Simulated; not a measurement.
## Electronic structure of CsKMg14O15 in real space

Input file:

```
crystal:
  lattice:
    - [4.2147183265, 0.0, 0.0]
    - [0.0, 8.9187927964, 0.0]
    - [0.0, 0.0, 10.7683169927]
  atoms:
    - { symbol: K, position: [0.0, 0.0, 0.0443062304] }
    - { symbol: Cs, position: [0.0, 0.5, 0.6075705599] }
    - { symbol: Mg, position: [0.0, 0.5, 0.0320304021] }
    - { symbol: Mg, position: [0.0, 0.0, 0.5014018088] }
    - { symbol: Mg, position: [0.5, 0.7596768063, -0.0001327315] }
    - { symbol: Mg, position: [0.5, 0.2403231937, -0.0001327315] }
    - { symbol: Mg, position: [0.5, 0.7410230558, 0.5071086667] }
    - { symbol: Mg, position: [0.5, 0.2589769442, 0.5071086667] }
    - { symbol: Mg, position: [0.5, 0.0, 0.7226718389] }
    - { symbol: Mg, position: [0.5, 0.5, 0.809966602] }
    - { symbol: Mg, position: [0.5, 0.0, 0.2905933882] }
    - { symbol: Mg, position: [0.5, 0.5, 0.2490940153] }
    - { symbol: Mg, position: [0.0, 0.7838655298, 0.7711616766] }
    - { symbol: Mg, position: [0.0, 0.2161344702, 0.7711616766] }
    - { symbol: Mg, position: [0.0, 0.7465867824, 0.2816411736] }
    - { symbol: Mg, position: [0.0, 0.2534132176, 0.2816411736] }
    - { symbol: O, position: [0.0, 0.0, 0.7128871456] }
    - { symbol: O, position: [0.0, 0.0, 0.2880494787] }
    - { symbol: O, position: [0.0, 0.5, 0.2338416499] }
    - { symbol: O, position: [0.5, 0.725600525, 0.726179107] }
    - { symbol: O, position: [0.5, 0.274399475, 0.726179107] }
    - { symbol: O, position: [0.5, 0.7697343169, 0.2169057127] }
    - { symbol: O, position: [0.5, 0.2302656831, 0.2169057127] }
    - { symbol: O, position: [0.5, 0.0, 0.9256924994] }
    - { symbol: O, position: [0.5, 0.5, 0.0077047026] }
    - { symbol: O, position: [0.5, 0.0, 0.4997952736] }
    - { symbol: O, position: [0.5, 0.5, 0.4487248022] }
    - { symbol: O, position: [0.0, 0.7134848626, 0.9539882601] }
    - { symbol: O, position: [0.0, 0.2865151374, 0.9539882601] }
    - { symbol: O, position: [0.0, 0.7693695479, 0.480981436] }
    - { symbol: O, position: [0.0, 0.2306304521, 0.480981436] }
basis:
  ecutwfc: 500
kpoints:
  mp_grid: { grid: [6, 4, 4] }
hamiltonian:
  xc: r2scan
scf:
  occupations: { method: gaussian, width: 0.02 }
output:
  forces: true
  stress: true
  eigenvalues: true
  populations: true
  write_density: true
  write_potential: true
  elf: true
  volumetric_format: npy
```

Run with:

```sh
dft run input.yaml --threads 4 --pin off --max-ram 7168MiB --backend cpu --events-out ev --progress --plain --runs-dir out
```

Below, planes, directions and counts refer to the conventional cell (a = 4.21 Å, b = 8.92 Å, c = 10.77 Å, α = 90.00°, β = 90.00°, γ = 90.00°).

Space group Pmm2; a structure from a database of computed crystals, not necessarily the ambient phase; changed on purpose from its base cell (functional r2SCAN, strained and moved within the space group); not relaxed (largest force 1.2 eV/Å); computed pressure about −14 GPa in this cell.

Level of theory: DFT r2SCAN, scalar-relativistic, plane waves, PAW.

The density is the valence pseudo-density of a PAW calculation; it isn't the true density close to the nuclei.

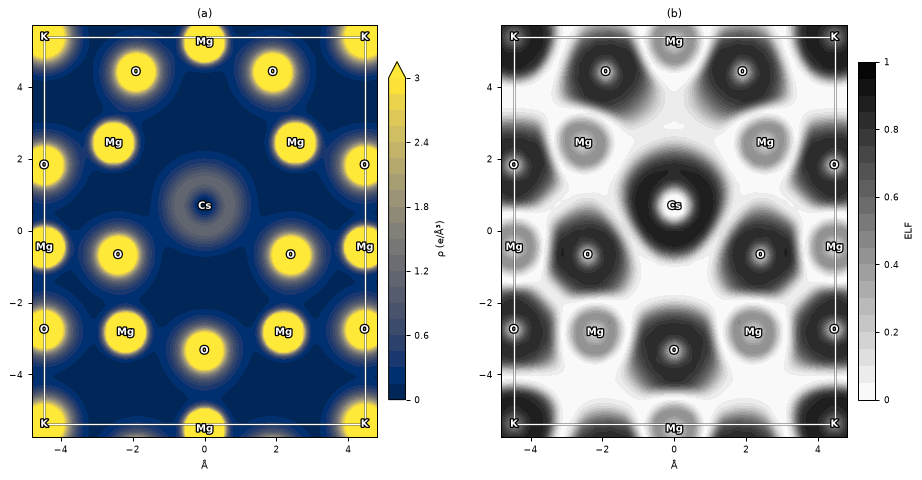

Figure 1. (a) valence pseudo-density; (b) electron localisation function on the (100) plane of the conventional cell.

Read the bonding off the picture.

Answer.
- The section cuts through K, Cs, Mg and O sites.
- Mg–O (2.03 Å): ρ at the midpoint is about 0.41 e/Å³; the ELF peaks at about 0.85 in the valence shell of O, 0.7 Å from its nucleus, and is about 0.35 at the midpoint; an ionic contact with no shared pair.
- Mg–O (2.07 Å): ρ at the midpoint is about 0.37 e/Å³; the ELF peaks at about 0.85 in the valence shell of O, 0.7 Å from its nucleus, and is about 0.35 at the midpoint (a closed-shell, largely ionic contact).
- Mg–O (2.08 Å): the density is about 0.36 e/Å³ at the midpoint; the ELF peaks at about 0.85 in the valence shell of O, 0.7 Å from its nucleus, and is about 0.35 at the midpoint; an ionic contact with no shared pair.
- Mg–O (2.16 Å): ρ at the midpoint is about 0.31 e/Å³; the ELF peaks at about 0.80 in the valence shell of O, 0.7 Å from its nucleus, and is about 0.40 at the midpoint; a closed-shell, largely ionic contact.
- Mg–O (2.17 Å): the density is about 0.31 e/Å³ at the midpoint; the ELF peaks at about 0.85 in the valence shell of O, 0.6 Å from its nucleus, and is about 0.40 at the midpoint (an ionic contact with no shared pair).
- Between the atoms the lowest density in this plane is 0.02 e/Å³.
- The features right at K and Cs lie inside the PAW spheres, where the map follows smoothed inner orbitals and isn't to be read closely.

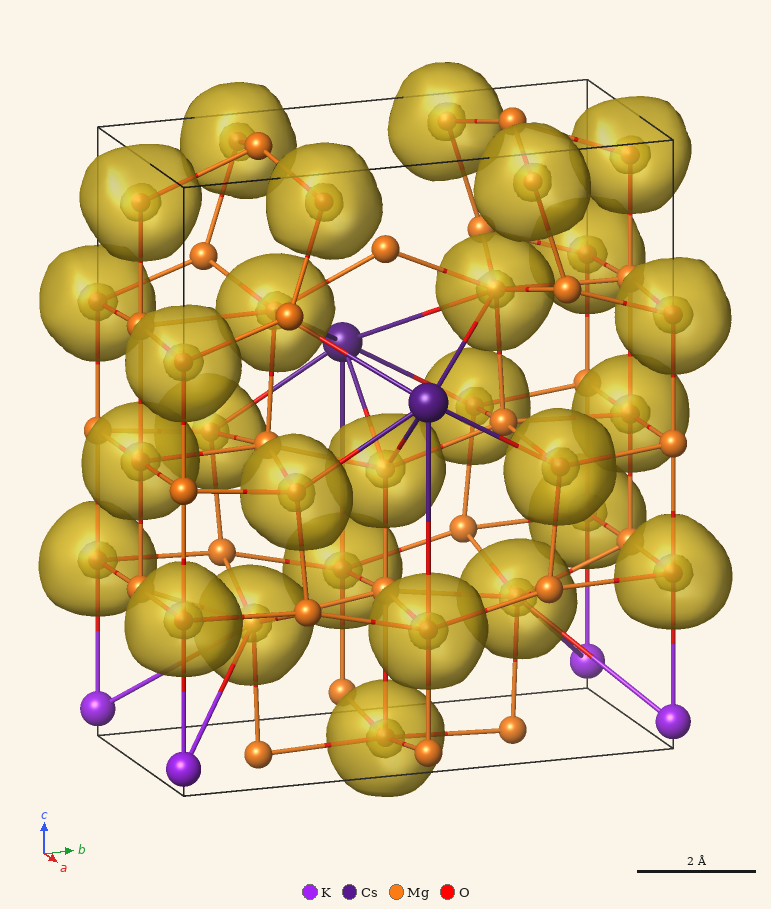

Figure 2. Isosurface of the ELF at 0.65 (yellow), seen slightly off an axis. Core shells and regions of very low density are left out. Sticks mark near contacts.

Identify the bonds, lone pairs and shells in this picture.

Answer. The surface consists of 15 regions wrapped around O (the valence shell of each), counted in one cell of 31 atoms. Any copies at cell faces, edges or corners count once. Profiles from the grid: K–O (2.46 Å): the ELF is about 0.05 at the midpoint: an ionic contact with no shared pair.

Does the calculation give a band gap?

Answer. It is gapped, with a Kohn–Sham gap of 1.7 eV on the k-point mesh (the band edges may lie off the mesh, which would make the gap smaller).

The r2SCAN single point behind this (31 atoms in its input) took 5.6 min of wall time on 4 threads of Arm Neoverse N1, with a peak memory of 3.4 GiB. The host was shared with other jobs. The program was a development build.
